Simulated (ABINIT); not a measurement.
# Structure of LiH

LiH in the cubic space group Fm3̄m; a = 3.915 Å. The picture shows the structure after relaxing cell and atoms with LDA in ABINIT.

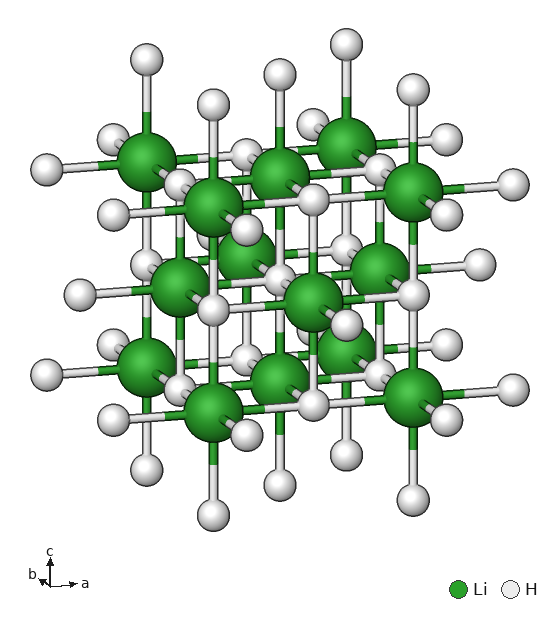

Atoms beyond the cell are drawn where they complete the neighbours of those inside.

Each Li has six H neighbours, 1.96 Å away, at the corners of a regular octahedron. The LiH₆ octahedra share edges and corners with one another. Each H is bound to six Li. Taken together, the bonds run through the whole crystal in three dimensions.

The conventional cell holds 4 formula units in 60.0 Å³, which makes a density of 0.88 g/cm³.

Run time: 5.4 s on 8 MPI ranks of AMD EPYC 9B14 (Zen 4), shared host (ABINIT, relax cell and atoms, LDA, LiH, 2 atoms, k-mesh 8×8×8, cutoff 544.2 eV).
